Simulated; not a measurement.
**SrHfO3 (Pm-3m): following an unstable mode**

Which phase does SrHfO3 (Pm-3m) fall into along its unstable mode, and how much energy does it gain?

Program: an electronic-structure code. Level of theory: DFT PBEsol, scalar-relativistic, plane waves, PAW; PAW set soft_1. Results are calculated unless marked as measured.

## Step 1: The starting structure

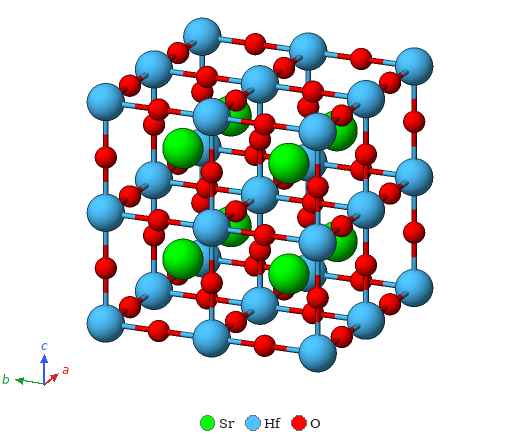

The cell as given, from a free direction (strontium green, hafnium blue, oxygen red). 2×2×2 cells are drawn. Some periodic images of atoms are drawn too.

## Step 2: Response at finite wavevector

The cell comes from relaxations at this level that are not shown. Stability and thermal properties need the whole zone. Linear response on a 4×4×4 q mesh gives force constants as far as a supercell of that size would, and the tensors from the zone-centre run are typed in so that the long-range dipole term is interpolated apart.

File input.yaml:

```yaml
crystal:
  lattice:
    - [4.1062438811, 0.0, 0.0]
    - [0.0, 4.1062438811, 0.0]
    - [0.0, 0.0, 4.1062438811]
  atoms:
    - { symbol: Sr, position: [0.5, 0.5, 0.5] }
    - { symbol: Hf, position: [0.0, 0.0, 0.0] }
    - { symbol: O, position: [0.5, 0.0, 0.0] }
    - { symbol: O, position: [0.0, 0.5, 0.0] }
    - { symbol: O, position: [0.0, 0.0, 0.5] }
kpoints:
  mp_grid: { grid: [8, 8, 8] }
hamiltonian:
  xc: pbesol
  pseudopotentials: { kind: paw, paw: { folder: soft_1 }, xc_functional: pbe }
scf:
  occupations: { method: fixed }
output:
  eigenvalues: true
phonons:
  method: dfpt
  qmesh: [4, 4, 4]
  temperatures: { t_max: 1000, t_step: 50 }
  qpath:
    path:
      - [[0.0, 0.0, 0.0], [0.0, 0.5, 0.0], [0.5, 0.5, 0.0], [0.0, 0.0, 0.0], [0.5, 0.5, 0.5], [0.0, 0.5, 0.0]]
      - [[0.5, 0.5, 0.5], [0.5, 0.5, 0.0]]
    npoints: 10
  non_analytic_term:
    high_frequency_dielectric_tensor: [[4.4716, 0.0, 0.0], [0.0, 4.4716, 0.0], [0.0, 0.0, 4.4716]]
    born_effective_charges:
      - { species: Sr, tensor: [[2.5895, 0.0, 0.0], [0.0, 2.5895, 0.0], [0.0, 0.0, 2.5895]] }
      - { species: Hf, tensor: [[5.7673, 0.0, 0.0], [0.0, 5.7673, 0.0], [0.0, 0.0, 5.7673]] }
      - { species: O, tensor: [[-4.6434, 0.0, 0.0], [0.0, -1.8567, 0.0], [0.0, 0.0, -1.8567]] }
      - { species: O, tensor: [[-1.8567, 0.0, 0.0], [0.0, -4.6434, 0.0], [0.0, 0.0, -1.8567]] }
      - { species: O, tensor: [[-1.8567, 0.0, 0.0], [0.0, -1.8567, 0.0], [0.0, 0.0, -4.6434]] }
    source: "zone-centre run at this cell"
```

Command:

```
dft run input.yaml --threads 4 --pin off --max-ram 10240MiB --backend cpu --events-out ev --progress --plain --runs-dir out
```

Numbers of over 12 decimals in the logs are rounded to 6 here.

Log:

```text
Engine: dft, aarch64-unknown-linux-gnu
Pseudopotentials: kind: paw
Pseudopotential: Sr, paw, valence charge 10, recommended cutoff 420 eV (normal), soft_1/Sr.paw
Pseudopotential: Hf, paw, valence charge 26, recommended cutoff 420 eV (normal), soft_1/Hf.paw
Pseudopotential: O, paw, valence charge 6, recommended cutoff 420 eV (normal), soft_1/O.paw
Functional definition: PBEsol
  exchange = pbesol_x
  correlation = pbesol_c
Crystal: 5 atoms, lattice volume = 69.236 Å³
Basis set: ecut = 420 eV, 1357 PW (Γ), exchange–correlation on 60×60×60 points (8 copies of the dense FFT grid, shifted against one another)
Bands: 33, of which v1, the nominal top of the filled ones, is band 27 counted from 1 (26 counted from 0)
Symmetry: 48 space group operations
k-points: 35 of 512
Non-local potential: Sr, projectors of the file, l = 0: 3, l = 1: 2, l = 2: 2
Non-local potential: Hf, projectors of the file, l = 0: 3, l = 1: 2, l = 2: 2, l = 3: 3
Non-local potential: O, projectors of the file, l = 0: 2, l = 1: 2, l = 2: 1
PAW form: soft (Blöchl's): semilocal exchange-correlation on the pseudo side does not see the compensation charge
PAW frozen core: Sr, regenerated for the run's functional, and the local potential with it (the file was generated under x = pbe(κ = 0.804, μ = 0.219515), c = pbe(β = 0.066725))
PAW frozen core: Hf, regenerated for the run's functional, and the local potential with it (the file was generated under x = pbe(κ = 0.804, μ = 0.219515), c = pbe(β = 0.066725))
PAW frozen core: O, regenerated for the run's functional, and the local potential with it (the file was generated under x = pbe(κ = 0.804, μ = 0.219515), c = pbe(β = 0.066725))
PAW one-centre angular grid: Sr, 110 points (default); XC on 64 Gauss nodes
PAW one-centre angular grid: Hf, 590 points (default); XC on 64 Gauss nodes
PAW one-centre angular grid: O, 110 points (default); XC on 64 Gauss nodes
Initial density: superposition of atomic densities (chi_scale 0.1, normalization cell, long waves kept (reshape's long-wave potential 0.00 eV rms))
Initial wavefunctions: pseudopotential atomic-orbital guess
Functional: x = pbesol(κ = 0.804, μ = 0.123457), c = pbesol(β = 0.046)
SCF iter   1: F=—  HF=-20784.020179 eV  |F-HF|=—  |Δ(HF+E_count)|=         —  Δρ=9.19e-2  dr2=4.77e0  ethr=3.10e-3  ⟨swp⟩=5.1  Hψ=4339  notcnv=0  defer=110
preconditioner: auto → Resta (q_TF=auto, 2.618 Å⁻¹)  ε∞=4.7  [insulator: Δε(μ)=2.194 eV  Ē_g=15.450 eV  n_scr=18 (ndim 8)  ℏωp=29.6 eV  f_vac=0.000  ε∞_Penn≈4.7]
SCF iter   2: F=—  HF=-20782.960507 eV  |F-HF|=—  |Δ(HF+E_count)|=    1.06e0  Δρ=3.39e-2  dr2=6.99e-1  ethr=3.10e-3  ⟨swp⟩=2.8  Hψ=2575  notcnv=0  defer=105
SCF iter   3: F=—  HF=-20782.799260 eV  |F-HF|=—  |Δ(HF+E_count)|=   1.61e-1  Δρ=1.88e-2  dr2=2.10e-1  ethr=1.29e-3  ⟨swp⟩=2.0  Hψ=1778  notcnv=0  defer=120
SCF iter   4: F=—  HF=-20782.772916 eV  |F-HF|=—  |Δ(HF+E_count)|=   2.63e-2  Δρ=6.10e-3  dr2=1.35e-2  ethr=3.88e-4  ⟨swp⟩=3.0  Hψ=2195  notcnv=0  defer=127
SCF iter   5: F=—  HF=-20782.779760 eV  |F-HF|=—  |Δ(HF+E_count)|=   6.84e-3  Δρ=2.40e-3  dr2=3.39e-3  ethr=2.51e-5  ⟨swp⟩=2.0  Hψ=1945  notcnv=0  defer=134
SCF iter   6: F=—  HF=-20782.780317 eV  |F-HF|=—  |Δ(HF+E_count)|=   5.57e-4  Δρ=4.06e-4  dr2=1.16e-4  ethr=6.28e-6  ⟨swp⟩=2.2  Hψ=2126  notcnv=0  defer=134
SCF iter   7: F=—  HF=-20782.780477 eV  |F-HF|=—  |Δ(HF+E_count)|=   1.61e-4  Δρ=1.58e-4  dr2=1.88e-5  ethr=2.14e-7  ⟨swp⟩=2.0  Hψ=2046  notcnv=0  defer=120
SCF iter   8: F=—  HF=-20782.780501 eV  |F-HF|=—  |Δ(HF+E_count)|=   2.41e-5  Δρ=5.14e-5  dr2=2.14e-6  ethr=3.48e-8  ⟨swp⟩=2.0  Hψ=1972  notcnv=0  defer=87
SCF iter   9: F=—  HF=-20782.780495 eV  |F-HF|=—  |Δ(HF+E_count)|=   6.04e-6  Δρ=1.07e-5  dr2=1.04e-7  ethr=3.95e-9  ⟨swp⟩=2.3  Hψ=1901  notcnv=0  defer=75
SCF iter  10: F=—  HF=-20782.780495 eV  |F-HF|=—  |Δ(HF+E_count)|=   3.98e-9  Δρ=1.62e-6  dr2=1.32e-9  ethr=1.93e-10  ⟨swp⟩=2.2  Hψ=1886  notcnv=0  defer=75
SCF iter  11: F=—  HF=-20782.780495 eV  |F-HF|=—  |Δ(HF+E_count)|=  6.08e-10  Δρ=3.17e-7  dr2=5.14e-11  ethr=2.44e-12  ⟨swp⟩=2.3  Hψ=2031  notcnv=0  defer=75
SCF iter  12: F=—  HF=-20782.780495 eV  |F-HF|=—  |Δ(HF+E_count)|=  1.09e-11  Δρ=1.51e-7  dr2=1.07e-11  ethr=1.00e-12  ⟨swp⟩=15.7  Hψ=8139  notcnv=0
SCF iter  13: F=-20782.780495 eV  HF=-20782.780495 eV  |F-HF|=7.28e-12  |Δ(HF+E_count)|=  7.28e-12  Δρ=1.79e-8  dr2=1.23e-13  ethr=1.00e-12  ⟨swp⟩=6.0  Hψ=5133  notcnv=0
SCF 1 converged in 13 iterations: F = -20782.780495 eV  dr2 = 1.23e-13
  greatest PAW one-centre occupation: 0.999 electrons in one spin orbital (limit 2), on the Hf atom at site 1 (counted from 0), in its partial waves of l = 0
NSCF: frozen V_eff on 35 k-points
NSCF: frozen V_eff on 125 k-points
DFPT response loops at q = (0, 0, 0) (fractional): preconditioner auto → none (the input reference at scf.mixing.eps_inf says where Resta's filter doesn't serve); β = 0.50; Broyden in place of MSR1
NSCF: frozen V_eff on 400 k-points
DFPT response loops at q = (0, 0, 0.25) (fractional): preconditioner auto → Resta (q_TF=auto, 2.618 Å⁻¹)  ε∞=4.0 (no band partly filled); β = 1.00, the filter's whole step (`scf.mixing.beta` (0.50) is not read by the response loops at its default; to damp them type it under 1.00, their step now; it binds the ground state too); Broyden in place of MSR1
NSCF: frozen V_eff on 250 k-points
DFPT response loops at q = (0, 0, -0.5) (fractional): mixed as the last ones told, above
NSCF: frozen V_eff on 640 k-points
DFPT response loops at q = (0, 0.25, 0.25) (fractional): mixed as the last ones told, above
NSCF: frozen V_eff on 400 k-points
DFPT response loops at q = (0, 0.25, -0.5) (fractional): mixed as the last ones told, above
NSCF: frozen V_eff on 250 k-points
DFPT response loops at q = (0, -0.5, -0.5) (fractional): mixed as the last ones told, above
NSCF: frozen V_eff on 1024 k-points
DFPT response loops at q = (0.25, 0.25, 0.25) (fractional): preconditioner auto → none (the input reference at scf.mixing.eps_inf says where Resta's filter doesn't serve); β = 0.50; Broyden in place of MSR1
NSCF: frozen V_eff on 640 k-points
DFPT response loops at q = (0.25, 0.25, -0.5) (fractional): preconditioner auto → Resta (q_TF=auto, 2.618 Å⁻¹)  ε∞=4.0 (no band partly filled); β = 1.00, the filter's whole step (`scf.mixing.beta` (0.50) is not read by the response loops at its default; to damp them type it under 1.00, their step now; it binds the ground state too); Broyden in place of MSR1
NSCF: frozen V_eff on 400 k-points
DFPT response loops at q = (0.25, -0.5, -0.5) (fractional): mixed as the last ones told, above
NSCF: frozen V_eff on 250 k-points
DFPT response loops at q = (-0.5, -0.5, -0.5) (fractional): preconditioner auto → none (the input reference at scf.mixing.eps_inf says where Resta's filter doesn't serve); β = 0.50; Broyden in place of MSR1
SCF converged after 13 iterations
Free energy (F): -20782.780495 eV
Harris-Foulkes:  -20782.780495 eV  (|F-HF|=7.28e-12)
Internal energy: -20782.780495 eV  (E = F + TS)
E sigma→0 (E₀):  -20782.780495 eV
Fermi energy:    10.345416 eV
--- Per-component energies (eV) ---
  E_band       = -152.080130
  E_kinetic    = 1145.115203
  E_local      = -9516.679197  (includes V_loc(G=0)·N_el)
  E_nonlocal   = 464.288178
  E_hartree    = 4341.737270
  E_xc         = -651.962753
  E_vxc        = -684.174891  (∫ρ·V_xc dr)
  E_paw        = -10692.054576  (= ΣΔE_a)
  E_vpaw       = -244.106274  (= ΣTr[D̂ρ^β])
  E_aug_tail   = 0.002306  (compensation charges beyond the density's cutoff)
  E_ewald      = -5874.718195
  E_core_change = 1.491268  (= ΣΔE_core)
  E_smearing   = -0.000000  (= −TS)
  E_closure    = 0.000000  (closes the sum)
  Σ components = -20782.780495   (vs F -20782.780495, Δ=0.00e0)
--- Band table (eV; the first three rows and the last of 35) ---
  k-point 0: bands = [... 23 lower, 9.3645, 10.1693, 10.1693, 10.1693, 14.0693, 14.0693, 14.0693, 14.9104, ... 2 higher]
  k-point 1: bands = [... 23 lower, 9.2511, 9.6540, 10.1144, 10.1144, 14.1375, 14.4587, 14.4587, 15.2575, ... 2 higher]
  k-point 2: bands = [... 23 lower, 8.8342, 9.0011, 10.0330, 10.0330, 14.3202, 15.3863, 15.3863, 15.9450, ... 2 higher]
  k-point 34: bands = [... 23 lower, 6.8131, 10.3454, 10.3454, 10.3454, 16.5501, 16.5501, 16.5501, 18.6052, ... 2 higher]
--- Phonons (Γ-DFPT): 4 representative perturbations + reference (Σ response iterations 12) ---
  ASR residual: 2.061e-5 → 0.000e0 eV/Å²; symmetrization residual: 3.334e-6 eV/Å²
  ASR residual per site (eV/Å²): 8.54e-6 1.97e-5 2.06e-5 2.06e-5 2.06e-5
  Γ frequencies (cm⁻¹): -58.73 -58.73 -58.73 0.00 0.00 0.00 120.14 120.14 120.14 179.47 179.47 179.47 587.72 587.72 587.72
--- Phonons (arbitrary-q DFPT): 10 irreducible q on the 4×4×4 mesh ---
  q = [0.0000, 0.0000, 0.0000] (star 1, of the zone-centre solve; hermiticity 3.67e-7, symmetrization 4.55e-12): -58.73 -58.73 -58.73 -0.00 0.00 0.00 120.14 120.14 120.14 179.47 179.47 179.47 587.72 587.72 587.72
  q = [0.0000, 0.0000, 0.2500] (star 6, 9 solved perturbations in 1560 linear systems a pass and spin channel, the states on 200 of 512 k-point pairs; hermiticity 1.58e-7, symmetrization 5.62e-13): -14.18 -14.18 51.58 51.58 114.11 144.65 149.15 153.06 153.06 201.87 201.87 360.90 583.86 583.86 777.68
  q = [0.0000, 0.0000, -0.5000] (star 3, 9 solved perturbations in 975 linear systems a pass and spin channel, the states on 125 of 512 k-point pairs; hermiticity 1.10e-7, symmetrization 3.57e-12): 46.19 46.19 64.77 64.77 144.50 156.88 156.88 170.92 176.89 240.46 240.46 372.11 579.66 579.66 798.27
  q = [0.0000, 0.2500, 0.2500] (star 12, 9 solved perturbations in 2460 linear systems a pass and spin channel, the states on 320 of 512 k-point pairs; hermiticity 1.59e-7, symmetrization 1.28e-13): -60.96 38.95 39.03 84.85 88.76 130.31 140.61 194.48 205.49 239.97 250.83 370.40 580.06 624.35 798.78
  q = [0.0000, 0.2500, -0.5000] (star 12, 15 solved perturbations on 200 of 512 k-point pairs; hermiticity 9.08e-8, symmetrization 2.97e-14): -85.79 43.06 55.94 61.66 96.89 134.42 171.41 200.84 241.10 259.01 286.45 379.30 575.91 631.10 818.40
  q = [0.0000, -0.5000, -0.5000] (star 3, 9 solved perturbations in 975 linear systems a pass and spin channel, the states on 125 of 512 k-point pairs; hermiticity 1.24e-7, symmetrization 2.23e-13): -163.58 -19.39 -19.39 63.98 104.61 166.96 166.96 241.82 241.82 301.89 301.89 386.79 571.82 649.82 838.46
  q = [0.2500, 0.2500, 0.2500] (star 8, 4 solved perturbations in 1376 linear systems a pass and spin channel, the states on 512 of 512 k-point pairs; hermiticity 7.02e-8, symmetrization 1.57e-12): -70.54 -39.11 -39.11 66.38 66.38 76.75 178.98 192.05 192.05 299.07 299.07 370.85 620.24 620.24 817.43
  q = [0.2500, 0.2500, -0.5000] (star 12, 9 solved perturbations in 2460 linear systems a pass and spin channel, the states on 320 of 512 k-point pairs; hermiticity 1.10e-7, symmetrization 5.81e-13): -108.29 -67.72 -17.56 57.98 59.79 80.59 182.17 186.06 238.74 314.86 327.49 375.25 616.06 632.69 835.22
  q = [0.2500, -0.5000, -0.5000] (star 6, 9 solved perturbations in 1560 linear systems a pass and spin channel, the states on 200 of 512 k-point pairs; hermiticity 1.38e-7, symmetrization 2.68e-13): -169.75 -93.24 -93.24 67.44 67.80 67.80 177.61 236.13 236.13 342.54 342.54 376.41 618.57 645.18 852.04
  q = [-0.5000, -0.5000, -0.5000] (star 1, 4 solved perturbations in 350 linear systems a pass and spin channel, the states on 125 of 512 k-point pairs; hermiticity 1.31e-7, symmetrization 4.01e-12): -175.84 -175.84 -175.84 68.29 68.29 68.29 230.33 230.33 230.33 365.51 365.51 365.51 640.48 640.48 866.08
  sum rule: each row above includes the acoustic sum rule's correction from the zone centre's row sums; it moved no ω² by more than (0.59 cm⁻¹)²
  mesh force constants: q→R imaginary residual 1.28e-18; ASR residual 2.061e-5 → 0.000e0 eV/Å²; symmetrization residual 3.908e-14 eV/Å²
  interpolated dispersion: 63 rows × 15 modes
  density of states and harmonic sums: on the 16×16×16 q-mesh, interpolated from the force constants of a 4×4×4 supercell (with the dipole–dipole term of supplied tensors)
  largest difference from the sums on the solved wave vectors: F 1.00e-1 eV, S 1.35e-4 and C_V 3.45e-5 eV/K
  zero-point energy: 0.239812 eV/cell   skipped modes (ω ≤ 0): 292, of them read as no rigid motion or as one in doubt: 289 (1.660e0 modes/cell left out, lowest -175.84 cm⁻¹)   left out of the sums: 1.11e-1 of the cell's modes: C_V's classical limit lies that fraction below 3 k_B per atom; for a crystal, a wire or a layer, F and S can be off by more, and a phonons.interpolated_qmesh denser along its periods is the remedy for the sampling
```

The job ended after 17 min (4 threads of Arm Neoverse V1, shared host; peak memory 2.8 GiB).

Reading the cycles: dr2 is the Hartree energy of the density residual (eV), the measure of convergence; HF is the Harris–Foulkes estimate of the energy, which meets the free energy F at convergence.

Numbers from this step:

* gap on the k-mesh: 3.724 eV
* volume per atom: 13.85 Å³
* sum-rule residual before enforcement: 2.06e-5 eV/Å²
* lowest frequency on the path: -175.8 cm⁻¹
* point group: m-3m
* highest frequency on the path or at a solved wavevector: 866.1 cm⁻¹
* highest optical mode at the zone centre (no LO-TO term): 587.7 cm⁻¹
* lowest optical zone-centre mode: -58.73 cm⁻¹
* lowest mode on the q mesh (acoustic modes at Γ apart): -175.8 cm⁻¹

Frequencies (cm⁻¹) solved at each irreducible wavevector; negative means imaginary. Frequencies by wavevector, by row:

```tsv
q in reciprocal lattice units	star	mode 1	mode 2	mode 3	mode 4	mode 13	mode 14	mode 15
0 0 0	1	-58.7	-58.7	-58.7	0	587.7	587.7	587.7
0 0 0.25	6	-14.2	-14.2	51.6	51.6	583.9	583.9	777.7
0 0 -0.5	3	46.2	46.2	64.8	64.8	579.7	579.7	798.3
0 0.25 0.25	12	-61	39	39	84.8	580.1	624.4	798.8
0 0.25 -0.5	12	-85.8	43.1	55.9	61.7	575.9	631.1	818.4
0 -0.5 -0.5	3	-163.6	-19.4	-19.4	64	571.8	649.8	838.5
0.25 0.25 0.25	8	-70.5	-39.1	-39.1	66.4	620.2	620.2	817.4
0.25 0.25 -0.5	12	-108.3	-67.7	-17.6	58	616.1	632.7	835.2
0.25 -0.5 -0.5	6	-169.8	-93.2	-93.2	67.4	618.6	645.2	852
-0.5 -0.5 -0.5	1	-175.8	-175.8	-175.8	68.3	640.5	640.5	866.1
```

Interpolated from a 4×4×4 q mesh, with the LO-TO term (at Γ the limit along the path; where Γ stands inside the path, tables give the limit on arrival). The phonon branches at the labelled points (cm⁻¹):

```tsv
point	branch 1	branch 2	branch 3	branch 4	branch 12	branch 13	branch 14	branch 15
Γ	-59	-59	0	0	348	588	588	752
X	46	46	65	65	372	580	580	798
M	-164	-19	-19	64	387	572	650	838
Γ	-59	-59	0	0	348	588	588	752
R	-176	-176	-176	68	366	640	640	866
X	46	46	65	65	372	580	580	798
jump to R	-176	-176	-176	68	366	640	640	866
M	-164	-19	-19	64	387	572	650	838
```

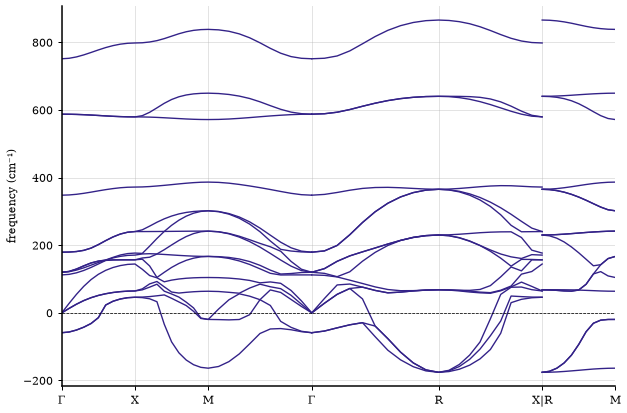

Phonon branches along the path.

Symmetry leaves 10 wavevectors to solve. The lowest mode among them, the acoustic zeros apart, lies at q = (-0.5, -0.5, -0.5) and is imaginary, 175.8i cm⁻¹, so the energy falls along it.

## Step 3: The mode frozen in, largest atomic shift 0 Å

The mode followed lies at q = (0, -0.5, -0.5) with frequency 163.6i cm⁻¹, one of the unstable modes though not the softest. At small amplitude the distorted cell has space group no. 127 by a symmetry search on the positions. The undistorted cell that holds it gives the zero of energy on the same k mesh.

System of this step: SrHfO3. It takes space group Pm-3m (No. 221, cubic). The conventional cell has a = 4.106 Å, b = 4.106 Å, c = 4.106 Å, α = 90.00°, β = 90.00°, γ = 90.00°. Nearest to Sr lie 12 O at 2.90 Å. Nearest to Hf lie 6 O at 2.05 Å. O has 2 Hf at 2.05 Å and 4 Sr at 2.90 Å nearest. Nearest to O lie 2 Hf at 2.05 Å and 4 Sr at 2.90 Å. Farther neighbours and most contacts between anions are not listed.

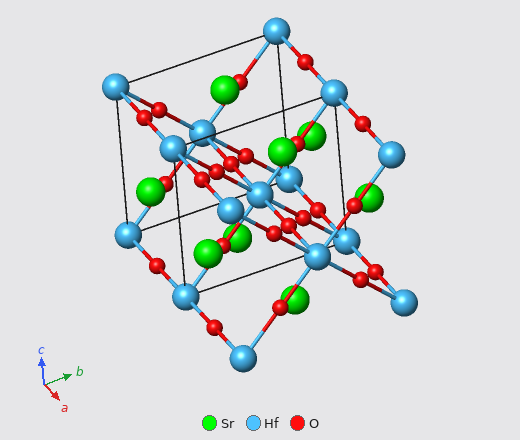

The cell of this step (strontium green, hafnium blue, oxygen red). 2×1×1 cells are drawn. Some periodic images of atoms are drawn too.

File input.yaml:

```yaml
crystal:
  lattice:
    - [-4.1062438811, 0.0, 0.0]
    - [0.0, -4.1062438811, -4.1062438811]
    - [0.0, -4.1062438811, 4.1062438811]
  atoms:
    - { symbol: Sr, position: [0.5, 0.0, 0.5] }
    - { symbol: Sr, position: [0.5, 0.5, 0.0] }
    - { symbol: Hf, position: [1.0, 0.5, 0.5] }
    - { symbol: Hf, position: [1.0, 1.0, 1.0] }
    - { symbol: O, position: [0.5, 0.0, 0.0] }
    - { symbol: O, position: [0.5, 0.5, 0.5] }
    - { symbol: O, position: [1.0, 0.75, 0.75] }
    - { symbol: O, position: [1.0, 0.25, 0.25] }
    - { symbol: O, position: [0.0, 0.75, 0.25] }
    - { symbol: O, position: [0.0, 0.25, 0.75] }
kpoints:
  mp_grid: { grid: [6, 4, 4] }
hamiltonian:
  xc: pbesol
  pseudopotentials: { kind: paw, paw: { folder: soft_1 }, xc_functional: pbe }
scf:
  occupations: { method: gaussian, width: 0.02 }
output:
  forces: true
  stress: true
  eigenvalues: true
```

Log:

```text
[...]
Crystal: 10 atoms, lattice volume = 138.473 Å³
Basis set: ecut = 420 eV, 2713 PW (Γ), exchange–correlation on 60×80×80 points (8 copies of the dense FFT grid, shifted against one another)
Bands: 65, of which v1, the nominal top of the filled ones, is band 54 counted from 1 (53 counted from 0)
Symmetry: 32 space group operations
[...]
k-points: 24 of 96
[...]
k-point 0: bands = [... 50 lower, 10.1694, 10.1694, 10.1695, 10.2738, 14.0692, 14.0692, 14.0692, 14.9105, ... 5 higher]
  k-point 1: bands = [... 50 lower, 9.5719, 9.7670, 10.0439, 10.0856, 14.4952, 14.5477, 14.7107, 15.5620, ... 5 higher]
  k-point 2: bands = [... 50 lower, 9.7138, 9.7138, 9.7839, 9.7839, 15.5708, 15.5708, 15.5727, 15.5727, ... 5 higher]
  k-point 23: bands = [... 50 lower, 9.4964, 9.4964, 10.2738, 10.2738, 16.8802, 16.8802, 16.8802, 16.8802, ... 5 higher]
[key lines of the parts left out:]
SCF converged after 11 iterations
Free energy (F): -41565.560401 eV
Fermi energy:    12.207398 eV
P = ⅓ Tr σ = 0.0019 GPa (0.019 kbar)
```

Elapsed: 5.5 s, on 4 threads; peak memory 0.59 GiB; 20 s of CPU time.

This step gave:

| Quantity | Value |
| --- | --- |
| pressure | 0.001907 GPa |
| energy from the undistorted cell | 0 meV/atom |

At this level the gap is 3.72 eV on the k-mesh of the self-consistent run, which can miss the band edges.

(Part 1 of 2 ends here.)

[Logs are printed without paths, hosts, clocks, repeated set-up lines and the standing remarks that a program may print on its own settings, such as how far it seeks lower states.]

[Hosts, paths, dates, database ids (printed as entryN), source tags and the programs' standing remarks are cut or masked in the printed files.]
